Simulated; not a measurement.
# Angle-resolved view of the (110) face of fcc Al (8-atom slab), part 2 of 3

Wanted: the bands by layer, the work function or ionisation potential, and valence spectra of the (110) face of fcc Al (8-atom slab).

From the literature, measured:
- Work function, clean Al(110): 4.28 eV (quoted literature experimental value). Quoted in “Microstructure, Corrosion and Mechanical Properties of TiC Particles/Al-5Mg Composite Fillers for Tungsten Arc Welding of 5083 Aluminum Alloy”, 2019, pmc:6766326.

DFT, PBEsol, plane-wave PAW, default files, scalar-relativistic.

So far, work function, upper face (eV): step 3 (relaxation) 4.18.

### Step 4. Layer-resolved bands, DOS and potential (continued)

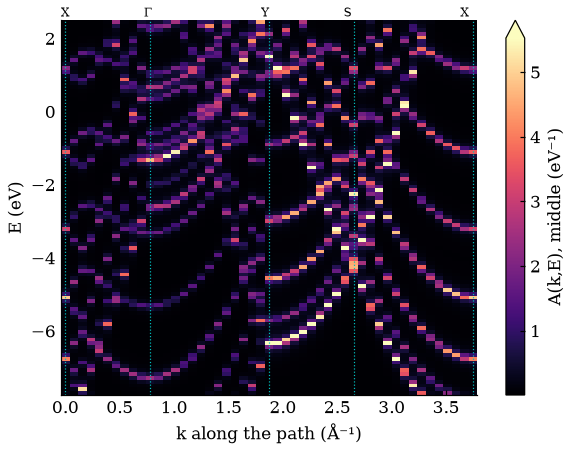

A(k,E), middle over k along the path and E. Zero: Fermi level.

Peaks of A(k,E) at the labelled points: for each region the eleven nearest the zero at most, each over 6 % of that point's highest, and the highest may be left out; weight and spread sum the levels within three half widths or 0.3 eV, so near peaks share levels. Peaks of the spectral function, the first 40 of 93 rows:

```
point  weight on  E (eV)  A (1/eV)  weight near the peak  rms spread of levels (eV)
    X      total   -6.74     12.67                     2                          0
    X      total   -5.08     12.76                     2                          0
    X      total    -3.2     12.74                     2                          0
    X      total    -1.1      12.7                     2                          0
    X      total    1.14     12.27                     2                          0
    X        top   -6.74     3.872                 0.611                          0
    X        top   -5.08     3.227                 0.506                          0
    X        top    -3.2     3.536                 0.555                          0
    X        top    -1.1     3.933                 0.619                          0
    X        top    1.14     3.878                 0.632                          0
    X     middle   -6.74     4.362                 0.689                          0
    X     middle   -5.08     4.991                 0.783                          0
    X     middle    -3.2     3.149                 0.494                          0
    X     middle    -1.1     3.675                 0.579                          0
    X     middle    1.14      3.36                 0.548                          0
    Γ      total   -2.62     6.382                     1                          0
    Γ      total      -2     6.508                     1                          0
    Γ      total    -1.3     12.94                     2                          0
    Γ      total   -0.94     6.676                     1                          0
    Γ      total   -0.58     6.598                     1                          0
    Γ      total    0.38     6.517                     2                      0.143
    Γ      total    0.66     6.701                     2                      0.143
    Γ      total    1.04     6.477                     1                          0
    Γ      total    2.28     6.474                     1                          0
    Γ        top   -2.62     0.761                 0.116                          0
    Γ        top      -2     1.915                 0.296                          0
    Γ        top    -1.3     2.888                 0.444                          0
    Γ        top   -0.94     2.051                 0.311                          0
    Γ        top   -0.58     1.827                 0.277                          0
    Γ        top    0.38     2.141                 0.572                      0.141
    Γ        top    0.66     1.633                 0.572                      0.141
    Γ        top    1.04     1.978                 0.307                          0
    Γ        top    2.28     1.566                 0.241                          0
    Γ     middle   -2.62      3.74                 0.592                          0
    Γ     middle      -2     1.176                 0.175                          0
    Γ     middle    -1.3     5.571                 0.865                          0
    Γ     middle   -0.94     2.308                 0.346                          0
    Γ     middle   -0.58     1.347                 0.199                          0
    Γ     middle    0.38     1.705                 0.671                      0.139
    Γ     middle    0.66     2.732                 0.671                      0.139
```

The DOS has structure finer than the step of the table below, so its rows give means over 1 eV, whole bins alone (the curve runs from -12.6 to 2.17 eV). Peaks (eV: height): total -4.3: 3.63, -2.9: 4.24, -1.2: 3.93, -0.6: 3.83, -0.1: 4.03, 1.1: 4.96, 2.1: 4.91; Al 3p -2.9: 2.90, -1.8: 2.55, -1.2: 2.70, -0.6: 2.61, -0.1: 2.66, 1.1: 3.41, 2.1: 3.20; Al 3s -4.3: 1.29, -2.9: 1.27, -1.2: 1.10, -0.8: 1.12, -0.1: 1.18, 1.1: 1.23, 2.0: 1.24.

DOS against E, zero at the Fermi level; means over each step; values in states/eV/cell:

```csv
E (eV),total,Al 3p,Al 3s
-12,0,0,0
-11,0.140,0.0343,0.106
-10,0.786,0.370,0.416
-9,1.24,0.731,0.503
-8,1.52,0.967,0.551
-7,1.89,1.22,0.668
-6,2.04,1.34,0.696
-5,2.44,1.55,0.863
-4,2.63,1.71,0.893
-3,3.23,2.24,0.941
-2,2.93,2.21,0.667
-1,3.45,2.33,0.999
0,3.51,2.30,1.04
1,3.83,2.55,1.04
```

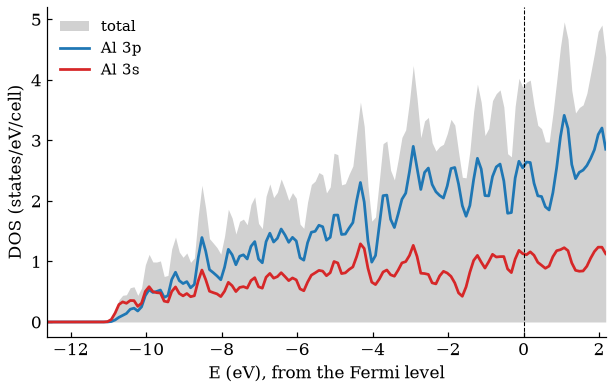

DOS against E.

This run's widths, added to any smearing of the DOS itself: Gaussian 0.3 eV, Lorentzian 0.05 eV plus 0.03 an eV of depth. The intensity by binding energy, zero at the Fermi level; values in % of the maximum within 13 eV:

```csv
binding energy (eV),21.2 eV,60 eV,150 eV,1486.7 eV,5950 eV
0,54.7,54.5,54.4,54.6,54.6
2,76.2,84.0,84.0,74.6,71.9
4,74.3,66.9,67.9,75.1,76.9
6,61.2,55.2,56.5,61.8,63.0
8,47.1,40.7,42.0,48.0,49.4
10,33.3,23.2,24.6,34.9,37.5
12,-,1.10,1.15,1.54,1.64
```

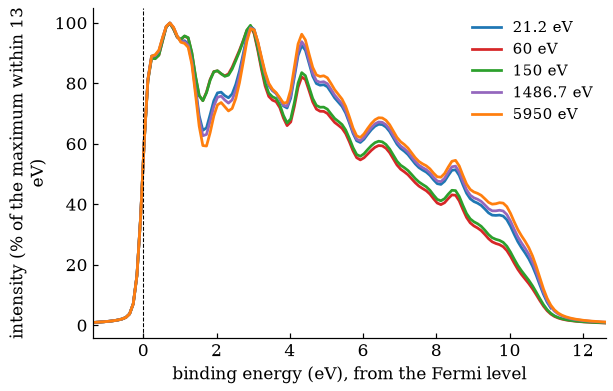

Intensity, plotted against binding energy.

Maxima picked by a test of local sharpness, so broad peaks and shoulders can be missing; peaks within 0.45 eV of a curve's cut are left out. Valence peaks, by row:

```
photon energy (eV)  binding energy (eV)  height (% of the maximum within 13 eV)  main shell  its share (%)
              21.2                  8.5                                   51.61       Al 3s          84.76
              21.2                 6.45                                   66.48       Al 3s          82.72
              21.2                 4.35                                   92.66       Al 3s          83.41
              21.2                 2.95                                   99.12       Al 3s          79.19
              21.2                  2.1                                   77.23       Al 3s          75.43
              21.2                  0.7                                     100       Al 3s          79.24
              21.2                 0.25                                   89.51       Al 3s          79.76
                60                 8.45                                   43.26       Al 3s           51.3
                60                 6.45                                   59.46       Al 3p          51.91
                60                 4.35                                   82.39       Al 3p          51.15
                60                  2.9                                   98.95       Al 3p          59.01
                60                    2                                   84.26       Al 3p          64.99
                60                 1.15                                   95.82       Al 3p          60.57
                60                  0.7                                     100       Al 3p          59.55
                60                 0.25                                   88.87       Al 3p          58.12
               150                 8.45                                   44.79       Al 3s          52.86
               150                 6.45                                   60.86       Al 3p          50.55
               150                 4.35                                   83.79       Al 3s          50.51
               150                  2.9                                   99.22       Al 3p           57.1
               150                    2                                   84.28       Al 3p          63.09
               150                 1.15                                    95.9       Al 3p          58.14
               150                  0.7                                     100       Al 3p          56.93
               150                 0.25                                   88.67       Al 3p           55.9
              1487                  8.5                                   52.81       Al 3s          89.49
              1487                 6.45                                   67.24       Al 3s          87.96
              1487                 4.35                                   93.89       Al 3s          88.51
              1487                 2.95                                   98.77       Al 3s           85.4
              1487                  2.1                                   75.93       Al 3s          82.53
              1487                  0.7                                     100       Al 3s          85.56
              5950                 9.75                                   40.56       Al 3s          98.49
              5950                  8.5                                   54.71       Al 3s          97.76
              5950                 6.45                                   68.66       Al 3s           97.4
              5950                 4.35                                   96.32       Al 3s          97.53
              5950                 2.95                                   98.51       Al 3s          96.78
              5950                  2.1                                   73.77       Al 3s          96.05
              5950                  0.7                                     100       Al 3s          96.83
```

The planar mean, electrostatic potential oscillates, so the rows of the table below give means over windows of 1.45 Å about each position, cut where the curve ends. Its maxima inside the range that stand out by 2 % of the span (Å: eV): 9.5: -4.22, 10.8: -4.04, 12.3: -4.11, 13.7: -4.11, 15.2: -4.04, 16.5: -4.22. Its minima: 8.7: -5.93, 10.1: -4.76, 11.6: -4.95, 13.0: -5.11, 14.5: -4.95, 15.9: -4.76, 17.3: -5.93.

From the Fermi level. The planar mean, electrostatic potential by z; means over each step:

| z (Å) | planar mean, electrostatic potential (eV) |
| --- | --- |
| 0.72 | 4.18 |
| 2.17 | 4.18 |
| 3.62 | 4.18 |
| 5.07 | 4.14 |
| 6.52 | 2.94 |
| 7.97 | -3.59 |
| 9.42 | -4.75 |
| 10.87 | -4.44 |
| 12.32 | -4.55 |
| 13.77 | -4.55 |
| 15.22 | -4.43 |
| 16.67 | -4.80 |
| 18.12 | -3.26 |
| 19.57 | 3.14 |
| 21.02 | 4.15 |
| 22.47 | 4.18 |
| 23.92 | 4.18 |
| 25.37 | 4.18 |

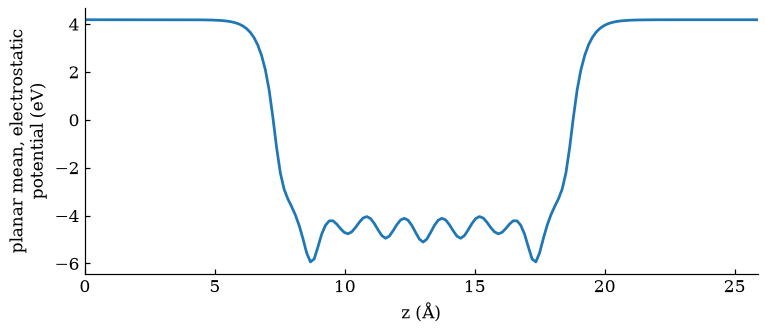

Planar mean, electrostatic potential, plotted against z.

The intensity has structure finer than the step of the table below, so its rows give means over 1 eV, whole bins alone (the curve runs from -12.6 to 1.38 eV). Peaks (eV: height): Al K-beta -2.7: 100.0; Al K-beta, E along x -1.8: 97.1; Al K-beta, E along y -2.7: 103; Al K-beta, E along z -0.7: 121; Al L2,3 -4.3: 98.6, -2.9: 99.5, -0.7: 99.1.

Shapes are the site's partial DOS without matrix elements, which overweights lines from ligand s bands. Table of intensity by emission energy less the core level's binding energy, zero at the Fermi level; means over each step; values in % of the unpolarised maximum:

```csv
emission energy less the core level's binding energy (eV),Al K-beta,"Al K-beta, E along x","Al K-beta, E along y","Al K-beta, E along z","Al L2,3"
-12,2.19,2.20,2.28,2.08,1.45
-11,5.63,5.64,5.81,5.44,11.3
-10,17.3,17.4,17.9,16.4,35.2
-9,31.1,31.7,32.5,29.2,44.6
-8,42.0,43.6,45.2,37.3,50.0
-7,52.3,52.5,55.2,49.2,59.8
-6,59.2,60.8,65.1,51.6,63.7
-5,68.3,67.7,74.8,62.5,78.3
-4,75.0,75.2,85.6,64.1,80.2
-3,93.8,90.6,97.2,93.5,85.0
-2,96.3,94.0,98.6,96.1,63.5
-1,95.1,90.4,81.5,113,90.3
0,52.1,48.9,40.4,60.4,48.0
```

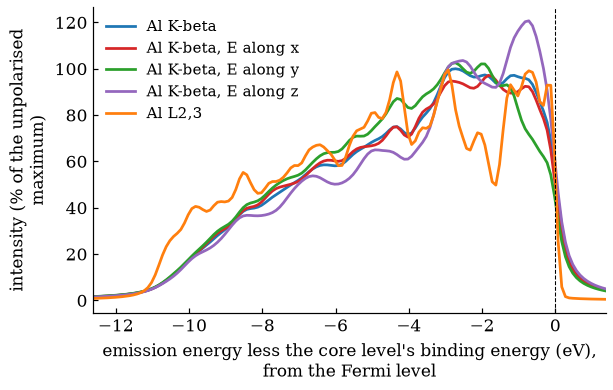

Intensity, plotted against emission energy less the core level's binding energy.

Window up to 2.2 eV. Shell moments, by row:

```csv
element,shell,occupied states an atom,centre of occupied part (eV),rms width of occupied part (eV),centre up to the window's top (eV),rms width up to the window's top (eV)
Al,3s,0.9758,-4.639,2.94,-3.279,3.568
Al,3p,1.978,-3.985,2.694,-2.581,3.271
```

Shapes are the site's partial DOS without matrix elements, which overweights lines from ligand s bands. Emission peaks, by row:

```csv
line,energy (eV),height (%)
Al K-beta,-6.3,58.53
Al K-beta,-4.35,75.12
Al K-beta,-2.75,100
Al K-beta,-1.9,97.32
Al K-beta,-1.15,97.24
"Al K-beta, E along x",-6.2,60.55
"Al K-beta, E along x",-4.35,75.09
"Al K-beta, E along x",-2.85,94.68
"Al K-beta, E along x",-1.8,97.22
"Al K-beta, E along x",-0.8,92.56
"Al K-beta, E along y",-4.3,87.27
"Al K-beta, E along y",-2.75,102.7
"Al K-beta, E along y",-2,102.3
"Al K-beta, E along y",-1.35,93.09
"Al K-beta, E along z",-6.6,53.77
"Al K-beta, E along z",-4.9,65
"Al K-beta, E along z",-2.55,103.6
"Al K-beta, E along z",-0.75,120.8
"Al L2,3",-4.95,81.47
"Al L2,3",-4.3,98.89
"Al L2,3",-3.6,74.6
"Al L2,3",-2.95,100
"Al L2,3",-2.1,72.77
"Al L2,3",-1.2,93.31
"Al L2,3",-0.75,99.13
"Al L2,3",-0.15,96.07
```

Recipe: projected DOS times atomic cross section and asymmetry factor (linear light, 0° from the polarisation), occupied states only, Fermi edge at 300 K, a Lorentzian width of 0.05 eV growing by 0.03 eV per eV of binding energy, and a resolution of 0.3 eV. Each atom is damped by exp[−depth/(λ cos θ)], θ = 0° from the normal, λ from the universal curve. Curves are cut 10 eV under the photon energy, above any shell that the free atom's threshold puts out of reach, or at the lower edge of the window: 11.2 eV at 21.2 eV, 12.7 eV at 60 eV, 12.7 eV at 150 eV, 12.7 eV at 1486.7 eV and 12.7 eV at 5950 eV. Matrix elements of the solid and inelastic losses aren't modelled, nor non-dipole terms, which matter above 3 keV.

How the area divides among the shells (%):

```csv
shell,21.2 eV,60 eV,150 eV,1486.7 eV,5950 eV
Al 3s,81.4,44.9,46.8,87.0,97.2
Al 3p,18.6,55.1,53.2,13.0,2.8
```

Cross sections used, in Mb an electron:

```
shell  21.2 eV  60 eV  150 eV  1486.7 eV  5950 eV
Al 3s     0.15   0.11   0.028     3.5e-4   1.0e-5
Al 3p    0.070  0.084   0.018     4.0e-5   3.1e-7
```

Regions along c: top from 15.9 to 22.0 Å, middle from 11.0 to 15.1 Å.

States with weight above 0.08 nearest the zero at X of the zone, within the window kept, -8.0 to 2.5 eV (levels that the program groups as degenerate share a row):

| E (eV) | weight, total | weight, top | weight, middle |
| --- | --- | --- | --- |
| -7.88 | 2.00 | 0.58 | 0.39 |
| -6.75 | 2.00 | 0.61 | 0.69 |
| -5.08 | 2.00 | 0.51 | 0.78 |
| -3.20 | 2.00 | 0.56 | 0.49 |
| -1.10 | 2.00 | 0.62 | 0.58 |
| 1.15 | 2.00 | 0.63 | 0.55 |

States with weight above 0.08 nearest the zero at Γ of the zone, within the window kept, -8.0 to 2.5 eV (levels that the program groups as degenerate share a row):

| E (eV) | weight, total | weight, top | weight, middle |
| --- | --- | --- | --- |
| -2.63 | 1.00 | 0.12 | 0.59 |
| -2.00 | 1.00 | 0.30 | 0.17 |
| -1.30 | 1.00 | 0.34 | 0.25 |
| -1.30 | 1.00 | 0.11 | 0.61 |
| -0.95 | 1.00 | 0.31 | 0.35 |
| -0.58 | 1.00 | 0.28 | 0.20 |
| 0.37 | 1.00 | 0.33 | 0.26 |
| 0.66 | 1.00 | 0.24 | 0.41 |
| 1.03 | 1.00 | 0.31 | 0.27 |
| 2.29 | 1.00 | 0.24 | 0.43 |

States with weight above 0.08 nearest the zero at Y of the zone, within the window kept, -8.0 to 2.5 eV (levels that the program groups as degenerate share a row):

```csv
E (eV),"weight, total","weight, top","weight, middle"
-6.36,2.00,0.23,1.19
-5.69,2.00,0.58,0.37
-4.58,2.00,0.60,0.72
-2.96,2.00,0.53,0.74
-0.88,2.00,0.57,0.46
1.03,2.00,0.64,0.59
1.51,2.00,0.24,1.16
2.13,2.00,0.59,0.36
```

States with weight above 0.08 nearest the zero at S of the zone, within the window kept, -8.0 to 2.5 eV (levels that the program groups as degenerate share a row):

```csv
E (eV),"weight, total","weight, top","weight, middle"
-4.30,2.00,0.23,1.17
-4.10,2.00,0.27,1.13
-3.67,2.00,0.60,0.35
-3.40,2.00,0.55,0.44
-2.63,2.00,0.63,0.67
-2.26,2.00,0.51,0.82
-1.18,2.00,0.49,0.77
-0.35,2.00,0.60,0.66
1.14,2.00,0.49,0.60
1.16,2.00,0.70,0.29
```

The largest force component on a free atom is 0.046 eV/Å, a little over the usual target of 0.03 eV/Å. At the Fermi level the DOS is 3.88 states/eV a cell, and on the broadened curves Al 3p holds 66 % of the total there.

Measured cost: 6.7 s on 8 threads of Arm Neoverse V1, shared host (SCF, states at listed k-points and DOS, PBEsol, Al, 8 atoms, k-mesh 10×14×1, cutoff 420 eV).

(Continued in part 3 of 3.)

[Logs are printed without paths, hosts, clocks, repeated set-up lines and the standing remarks that a program may print on its own settings, such as how far it seeks lower states.]

[Hosts, paths, dates, database ids (printed as entryN), source tags and the programs' standing remarks are cut or masked in the printed files.]

[Maps of the electrostatic potential energy from the program leave out the sawtooth potential of an applied field or a dipole correction, so their vacuum need not be flat; work functions include it.]
